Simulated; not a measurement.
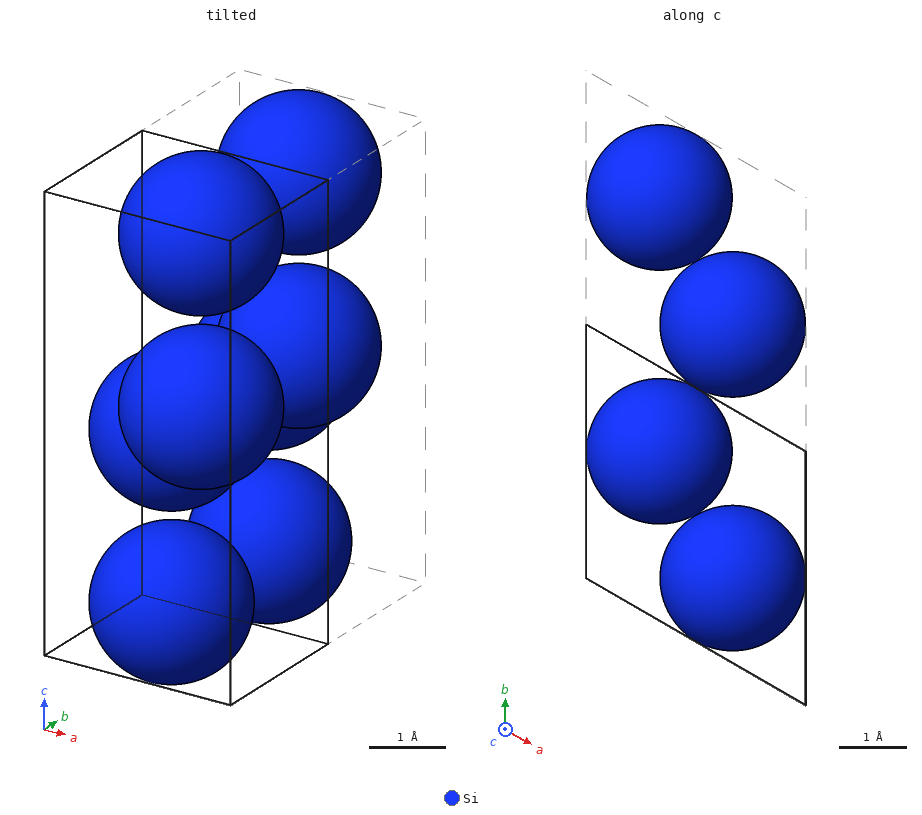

Drawn in the space-filling manner and seen slightly off an axis and along the c axis. The solid frame is a single conventional unit cell within a 1×2×1 block.

Si, space group P6_3/mmc (No. 194), a = 3.84 Å, b = 3.84 Å, c = 6.34 Å, α = 90.00°, β = 90.00°, γ = 120.00°.

Results below were computed with DFT PBE, scalar-relativistic, plane waves, PAW; the settings were plane waves up to 420 eV, 12×12×6 k-mesh, Gaussian smearing of 0.02 eV, no spin polarisation.

Is the electronic structure metallic or gapped?

Answer. A semiconductor at this level, with a gap of 0.43 eV.

Under what pressure is the structure?

Answer. The computed pressure is 1.0 GPa (compressed: it would expand).

The starting point was a structure listed in the Materials Project. Earlier steps of the study may have refined or changed the cell and positions. It was the input of a calculation with the program.

Timing: the run behind this (4 atoms in its input, 2 SCF iterations) took 3.5 s of wall time on one thread of AMD EPYC 9R14 (Zen 4), with a peak memory of 0.39 GiB. The host was shared, and the program was a development build.
